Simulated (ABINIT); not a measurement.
**Run report: HfPbO₃, phonon calculation (part 1 of 4)**

HfPbO₃ (Pm-3m, 5 atoms in the cell), computed with Kohn-Sham DFT of a periodic cell, PBEsol, JTH PAW PBE v2.0 sp, no spin polarisation (ABINIT 10.8.3).

The structure derives from a Materials Project entry.

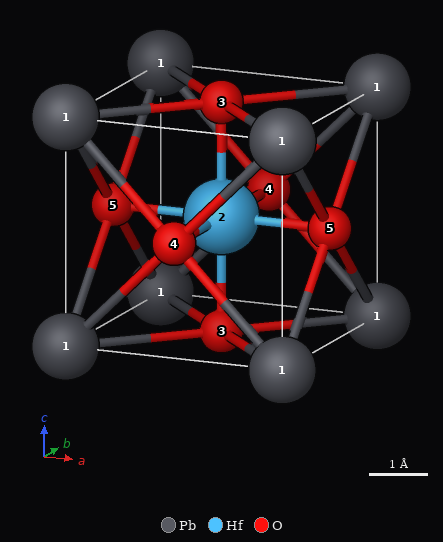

Fig. 1: The structure as given in the input (ball-and-stick view of the cell of the calculation, seen at an oblique angle; atoms are numbered from 1 in the order of the input). An atom can appear more than once, as a periodic image.

## The input
```
# Datasets
ndtset 3

# Pseudopotentials
pp_dirpath "./"
pseudos "Pb.GGA_PBE-JTH_sp.xml, Hf.GGA_PBE-JTH.xml, O.GGA_PBE-JTH.xml"

# Structure
acell 3*1.0 Angstrom
rprim
     4.1080541500     0.0000000000     0.0000000000
     0.0000000000     4.1080541500     0.0000000000
     0.0000000000     0.0000000000     4.1080541500
ntypat 3
znucl 82 72 8
natom 5
typat 1 2 3 3 3
chkprim 0
chksymtnons 0
tolsym 1.0e-6
xred
            0.0            0.0            0.0
            1/2            1/2            1/2
            1/2            1/2            0.0
            1/2            0.0            1/2
            0.0            1/2            1/2

# Plane-wave basis
ecut 23.0
pawecutdg 45.0
pawxcdev 0
ecutsm 0.5

# k points
ngkpt 6 6 6
nshiftk 1
shiftk 0.5 0.5 0.5

# Exchange and correlation
ixc -116133

# Bands and occupations
nband 17
occopt 1

# SCF cycle
nstep 80
diemac 6.0

# Output
prteig 0
prtebands 0
prtwf 0
prtden 0
prtpot 0

# Dataset 1: ground state
kptopt1 1
tolvrs1 1.0e-11
prtwf1 1
tolwfr1 1.0e-15

# Dataset 2: derivatives of the wave functions by k
iscf2 -3
rfelfd2 2
rfdir2 1 1 1
getwfk2 1
kptopt2 2
nqpt2 1
qpt2 0.0 0.0 0.0
tolwfr2 1.0e-18
prtwf2 1

# Dataset 3: response at q = 0 to electric field, atomic displacements
rfelfd3 3
rfphon3 1
rfatpol3 1 5
rfdir3 1 1 1
getwfk3 1
getddk3 2
kptopt3 2
nqpt3 1
qpt3 0.0 0.0 0.0
tolvrs3 1.0e-8
```

## File mrgddb.in
```
merged_DDB
HfPbO3
2
runo_DS1_DDB
runo_DS3_DDB
```

## File anaddb.abi
```
ddb_filepath "merged_DDB"
output_file "anaddb.abo"
outdata_prefix "ana"
asr 2
chneut 1
dipdip 1
dieflag 1
enunit 0
nfreq 1
frmin 0.0
frmax 0.0
eivec 0
nph1l 1
qph1l 0.0 0.0 0.0 1.0
nph2l 3
qph2l
  1.0 0.0 0.0 0.0
  0.0 1.0 0.0 0.0
  0.0 0.0 1.0 0.0
```

Command:
```bash
mpirun --bind-to none -np 4 abinit run.abi > log 2>&1
mrgddb < mrgddb.in > mrgddb.log 2>&1
anaddb anaddb.abi > anaddb.log 2>&1
```

## Log
```
.Version 10.8.3 of ABINIT
 DATASET    1 : space group Pm -3 m (#221); Bravais cP (primitive cubic)
================================================================================
 Values of the parameters that define the memory need for DATASET  1.
     intxc =       0    ionmov =       0      iscf =      17    lmnmax =      18
     lnmax =       6     mgfft =      36  mpssoang =       3    mqgrid =    3001
     natom =       5  nloc_mem =       2    nspden =       1   nspinor =       1
    nsppol =       1      nsym =      48    n1xccc =       1    ntypat =       3
    occopt =       1   xclevel =       2
       mpw =        2472          nfft =       46656          nkpt =          10
Pmy_natom=         2
 PAW method is used; the additional fine FFT grid is defined by:
   mgfftf=        48    nfftf =    110592
================================================================================
================================================================================

 DATASET    2 : space group Pm -3 m (#221); Bravais cP (primitive cubic)
================================================================================
 Values of the parameters that define the memory need for DATASET  2 (RF).
     intxc =       0      iscf =      -3    lmnmax =      18     lnmax =       6
     mgfft =      36  mpssoang =       3    mqgrid =    3001     natom =       5
  nloc_mem =       2    nspden =       1   nspinor =       1    nsppol =       1
      nsym =      48    n1xccc =       1    ntypat =       3    occopt =       1
   xclevel =       2
      nfft =       46656          nkpt =         108
Pmy_natom=         2
================================================================================
================================================================================

 DATASET    3 : space group Pm -3 m (#221); Bravais cP (primitive cubic)
================================================================================
 Values of the parameters that define the memory need for DATASET  3 (RF).
     intxc =       0      iscf =       7    lmnmax =      18     lnmax =       6
     mgfft =      36  mpssoang =       3    mqgrid =    3001     natom =       5
  nloc_mem =       2    nspden =       1   nspinor =       1    nsppol =       1
      nsym =      48    n1xccc =       1    ntypat =       3    occopt =       1
   xclevel =       2
      nfft =       46656          nkpt =         108
Pmy_natom=         2
================================================================================
================================================================================

--------------------------------------------------------------------------------
------------- Echo of variables that govern the present computation ------------
--------------------------------------------------------------------------------
 -outvars: echo values of preprocessed input variables --------
            acell      1.8897261259E+00  1.8897261259E+00  1.8897261259E+00 Bohr
              amu      2.07200000E+02  1.78490000E+02  1.59994000E+01
          chkprim           0
      chksymtnons           0
           diemac      6.00000000E+00
             ecut      2.30000000E+01 Hartree
           ecutsm      5.00000000E-01 Hartree
           getddk1          0
           getddk2          0
           getddk3          2
           getwfk1          0
           getwfk2          1
           getwfk3          1
             iscf1         17
             iscf2         -3
             iscf3          7
              ixc     -116133
           jdtset        1    2    3
                       outvar_i_n : Printing only first  50 k-points.
           kptopt1          1
           kptopt2          2
           kptopt3          2
         kptrlatt        6    0    0      0    6    0      0    0    6
          kptrlen      4.65785835E+01
            natom           5
            nband1         17
            nband2         17
            nband3         17
           ndtset           3
            ngfft          36      36      36
          ngfftdg          48      48      48
             nkpt1         10
             nkpt2        108
             nkpt3        108
             nqpt1          0
             nqpt2          1
             nqpt3          1
            nstep          80
             nsym          48
           ntypat           3
        optdriver1          0
        optdriver2          1
        optdriver3          1
        pawecutdg      4.50000000E+01 Hartree
         pawxcdev           0
           prtden           0
        prtebands           0
           prteig           0
            prtwf1          1
            prtwf2          1
            prtwf3          0
           rfelfd1          0
           rfelfd2          2
           rfelfd3          3
           rfphon1          0
           rfphon2          0
           rfphon3          1
            rprim      4.1080541500E+00  0.0000000000E+00  0.0000000000E+00
                       0.0000000000E+00  4.1080541500E+00  0.0000000000E+00
                       0.0000000000E+00  0.0000000000E+00  4.1080541500E+00
           shiftk      5.00000000E-01  5.00000000E-01  5.00000000E-01
          spgroup         221
           tolsym      1.00000000E-06
           tolvrs1     1.00000000E-11
           tolvrs2     0.00000000E+00
           tolvrs3     1.00000000E-08
           tolwfr1     1.00000000E-15
           tolwfr2     1.00000000E-18
           tolwfr3     0.00000000E+00
            typat      1  2  3  3  3
           useylm           1
                       outvars : Printing only first  50 k-points.
           xangst      0.0000000000E+00  0.0000000000E+00  0.0000000000E+00
                       2.0540270750E+00  2.0540270750E+00  2.0540270750E+00
                       2.0540270750E+00  2.0540270750E+00  0.0000000000E+00
                       2.0540270750E+00  0.0000000000E+00  2.0540270750E+00
                       0.0000000000E+00  2.0540270750E+00  2.0540270750E+00
            xcart      0.0000000000E+00  0.0000000000E+00  0.0000000000E+00
                       3.8815486269E+00  3.8815486269E+00  3.8815486269E+00
                       3.8815486269E+00  3.8815486269E+00  0.0000000000E+00
                       3.8815486269E+00  0.0000000000E+00  3.8815486269E+00
                       0.0000000000E+00  3.8815486269E+00  3.8815486269E+00
             xred      0.0000000000E+00  0.0000000000E+00  0.0000000000E+00
                       5.0000000000E-01  5.0000000000E-01  5.0000000000E-01
                       5.0000000000E-01  5.0000000000E-01  0.0000000000E+00
                       5.0000000000E-01  0.0000000000E+00  5.0000000000E-01
                       0.0000000000E+00  5.0000000000E-01  5.0000000000E-01
            znucl       82.00000   72.00000    8.00000

================================================================================

 chkinp: Checking input parameters for consistency, jdtset=   1.

 chkinp: Checking input parameters for consistency, jdtset=   2.

 chkinp: Checking input parameters for consistency, jdtset=   3.

================================================================================
== DATASET  1 ==================================================================

--- !DatasetInfo
iteration_state: {dtset: 1, }
dimensions: {natom: 5, nkpt: 10, mband: 17, nsppol: 1, nspinor: 1, nspden: 1, mpw: 2472, }
cutoff_energies: {ecut:  23.0, pawecutdg:  45.0, }
electrons: {nelect:   3.40000000E+01, charge:   0.00000000E+00, occopt:   1.00000000E+00, tsmear:   1.00000000E-02, }
meta: {optdriver: 0, ionmov: 0, optcell: 0, iscf: 17, paral_kgb: 0, }
...

 Real(R)+Recip(G) space primitive vectors, cartesian coordinates (Bohr,Bohr^-1):
 R(1)=  7.7630973  0.0000000  0.0000000  G(1)=  0.1288146  0.0000000  0.0000000
 R(2)=  0.0000000  7.7630973  0.0000000  G(2)=  0.0000000  0.1288146  0.0000000
 R(3)=  0.0000000  0.0000000  7.7630973  G(3)=  0.0000000  0.0000000  0.1288146
 Unit cell volume ucvol=  4.6784833E+02 bohr^3
 Angles (23,13,12)=  9.00000000E+01  9.00000000E+01  9.00000000E+01 degrees

 Coarse grid specifications (used for wave-functions):

 getcut: wavevector=  0.0000  0.0000  0.0000  ngfft=  36  36  36
         ecut(hartree)=     23.000   => boxcut(ratio)=   2.14802

 Fine grid specifications (used for densities):

 getcut: wavevector=  0.0000  0.0000  0.0000  ngfft=  48  48  48
         ecut(hartree)=     45.000   => boxcut(ratio)=   2.04755

--- Pseudopotential description ------------------------------------------------
- pspini: atom type   1  psp file is ./Pb.GGA_PBE-JTH_sp.xml
 Pseudopotential format is: paw10
 basis_size (lnmax)=  5 (lmn_size= 13), orbitals=   0   0   1   1   2
 Spheres core radius: rc_sph= 2.91365156
 Shapefunction is SIN type: shapef(r)=[sin(pi*r/rshp)/(pi*r/rshp)]**2
 Radius for shape functions =  2.21205640
 Compensation charge density is not taken into account in XC energy/potential

- pspini: atom type   2  psp file is ./Hf.GGA_PBE-JTH.xml
 Pseudopotential format is: paw10
 basis_size (lnmax)=  6 (lmn_size= 18), orbitals=   0   0   1   1   2   2
 Spheres core radius: rc_sph= 2.41119446
 Shapefunction is SIN type: shapef(r)=[sin(pi*r/rshp)/(pi*r/rshp)]**2
 Radius for shape functions =  2.41119446
 Compensation charge density is not taken into account in XC energy/potential

- pspini: atom type   3  psp file is ./O.GGA_PBE-JTH.xml
 Pseudopotential format is: paw10
 basis_size (lnmax)=  4 (lmn_size=  8), orbitals=   0   0   1   1
 Spheres core radius: rc_sph= 1.41465230
 Shapefunction is SIN type: shapef(r)=[sin(pi*r/rshp)/(pi*r/rshp)]**2
 Radius for shape functions =  1.20231231
 Compensation charge density is not taken into account in XC energy/potential

   5.01338725E+03                                ecore*ucvol(ha*bohr**3)
--------------------------------------------------------------------------------

================================================================================

--- !BeginCycle
iteration_state: {dtset: 1, }
solver: {iscf: 17, nstep: 80, nline: 4, wfoptalg: 10, }
tolerances: {tolwfr: 1.00E-15, tolvrs: 1.00E-11, }
...

     iter   Etot(hartree)      deltaE(h)  residm     nres2
 ETOT  1  -95.533844255921    -9.553E+01 2.763E+00 1.233E+02
 ETOT  2  -104.14751025025    -8.614E+00 2.436E-01 5.679E+02
 ETOT  3  -102.93163388201     1.216E+00 7.618E-02 2.003E+02
 ETOT  4  -102.60804690870     3.236E-01 4.064E-03 7.467E+01
 ETOT  5  -102.49326880669     1.148E-01 1.353E-03 4.615E+01
 ETOT  6  -102.31794697284     1.753E-01 8.532E-03 9.752E-01
 ETOT  7  -102.33299703021    -1.505E-02 7.235E-04 1.520E+00
 ETOT  8  -102.32961629584     3.381E-03 2.747E-04 1.077E-01
 ETOT  9  -102.33045970798    -8.434E-04 1.436E-04 2.747E-01
 ETOT 10  -102.32956402040     8.957E-04 4.221E-05 2.714E-03
 ETOT 11  -102.32962617646    -6.216E-05 5.067E-06 7.447E-04
 ETOT 12  -102.32962643117    -2.547E-07 1.962E-07 2.401E-04
 ETOT 13  -102.32962623721     1.940E-07 1.021E-08 5.829E-05
 ETOT 14  -102.32962612435     1.129E-07 4.157E-09 2.871E-05
 ETOT 15  -102.32962601740     1.069E-07 4.295E-09 1.230E-06
 ETOT 16  -102.32962601862    -1.219E-09 5.483E-10 1.378E-07
 ETOT 17  -102.32962601839     2.369E-10 7.241E-11 2.169E-08
 ETOT 18  -102.32962601849    -1.020E-10 3.574E-12 3.104E-08
 ETOT 19  -102.32962601836     1.259E-10 9.347E-12 2.774E-09
 ETOT 20  -102.32962601836    -8.100E-13 1.227E-12 6.955E-11
 ETOT 21  -102.32962601836    -9.805E-13 3.110E-14 3.284E-12
 ETOT 22  -102.32962601836    -1.705E-13 4.204E-15 7.516E-12
 ETOT 23  -102.32962601836     1.279E-13 1.546E-15 1.921E-12
 ETOT 24  -102.32962601836    -8.527E-14 9.959E-16 3.346E-13

 At SCF step   24  max residual=  9.96E-16 < tolwfr=  1.00E-15 AND nres2   =  3.35E-13 < tolvrs=  1.00E-11 =>converged.

 Cartesian components of stress tensor (hartree/bohr^3)
  sigma(1 1)=  2.20742297E-07  sigma(3 2)=  0.00000000E+00
  sigma(2 2)=  2.20742297E-07  sigma(3 1)=  0.00000000E+00
  sigma(3 3)=  2.20742297E-07  sigma(2 1)=  0.00000000E+00

--- !ResultsGS
iteration_state: {dtset: 1, }
comment   : Summary of ground state results
lattice_vectors:
- [  7.7630973,   0.0000000,   0.0000000, ]
- [  0.0000000,   7.7630973,   0.0000000, ]
- [  0.0000000,   0.0000000,   7.7630973, ]
lattice_lengths: [   7.76310,    7.76310,    7.76310, ]
lattice_angles: [ 90.000,  90.000,  90.000, ] # degrees, (23, 13, 12)
lattice_volume:   4.6784833E+02
convergence: {deltae: -8.527E-14, res2:  3.346E-13, residm:  9.959E-16, diffor: null, }
etotal    :  -1.02329626E+02
entropy   :   0.00000000E+00
fermie    :  -3.15686254E-02
cartesian_stress_tensor: # hartree/bohr^3
- [  2.20742297E-07,   0.00000000E+00,   0.00000000E+00, ]
- [  0.00000000E+00,   2.20742297E-07,   0.00000000E+00, ]
- [  0.00000000E+00,   0.00000000E+00,   2.20742297E-07, ]
pressure_GPa:  -6.4945E-03
xred      :
- [  0.0000E+00,   0.0000E+00,   0.0000E+00, Pb]
- [  5.0000E-01,   5.0000E-01,   5.0000E-01, Hf]
- [  5.0000E-01,   5.0000E-01,   0.0000E+00,  O]
- [  5.0000E-01,   0.0000E+00,   5.0000E-01,  O]
- [  0.0000E+00,   5.0000E-01,   5.0000E-01,  O]
cartesian_forces: # hartree/bohr
- [ -0.00000000E+00,  -0.00000000E+00,  -0.00000000E+00, ]
- [ -0.00000000E+00,  -0.00000000E+00,  -0.00000000E+00, ]
- [ -0.00000000E+00,  -0.00000000E+00,  -0.00000000E+00, ]
- [ -0.00000000E+00,  -0.00000000E+00,  -0.00000000E+00, ]
- [ -0.00000000E+00,  -0.00000000E+00,  -0.00000000E+00, ]
force_length_stats: {min:   0.00000000E+00, max:   0.00000000E+00, mean:   0.00000000E+00, }
...

 Integrated electronic density in atomic spheres:
 ------------------------------------------------
 Atom  Sphere_radius  Integrated_density
    1        2.91365          2.31138485
    2        2.41119          9.70741071
    3        1.41465          4.55063792
    4        1.41465          4.55063792
    5        1.41465          4.55063792

================================================================================

 ----iterations are completed or convergence reached----

 Mean square residual over all n,k,spin=   55.328E-17; max=  99.587E-17
 reduced coordinates (array xred) for    5 atoms
       0.000000000000      0.000000000000      0.000000000000
       0.500000000000      0.500000000000      0.500000000000
       0.500000000000      0.500000000000      0.000000000000
       0.500000000000      0.000000000000      0.500000000000
       0.000000000000      0.500000000000      0.500000000000
 rms dE/dt=  0.0000E+00; max dE/dt=  0.0000E+00; dE/dt below (all hartree)
    1       0.000000000000      0.000000000000      0.000000000000
    2       0.000000000000      0.000000000000      0.000000000000
    3       0.000000000000      0.000000000000      0.000000000000
    4       0.000000000000      0.000000000000      0.000000000000
    5       0.000000000000      0.000000000000      0.000000000000

 cartesian coordinates (angstrom) at end:
    1      0.00000000000000     0.00000000000000     0.00000000000000
    2      2.05402707500000     2.05402707500000     2.05402707500000
    3      2.05402707500000     2.05402707500000     0.00000000000000
    4      2.05402707500000     0.00000000000000     2.05402707500000
    5      0.00000000000000     2.05402707500000     2.05402707500000

 cartesian forces (hartree/bohr) at end:
    1     -0.00000000000000    -0.00000000000000    -0.00000000000000
    2     -0.00000000000000    -0.00000000000000    -0.00000000000000
    3     -0.00000000000000    -0.00000000000000    -0.00000000000000
    4     -0.00000000000000    -0.00000000000000    -0.00000000000000
    5     -0.00000000000000    -0.00000000000000    -0.00000000000000
 frms,max,avg= 0.0000000E+00 0.0000000E+00   0.000E+00  0.000E+00  0.000E+00 h/b
```

The PBEsol phonon run behind this took 4.7 min of wall time on 4 MPI ranks of Intel Xeon 6975P-C (Granite Rapids). The host was shared with other jobs.
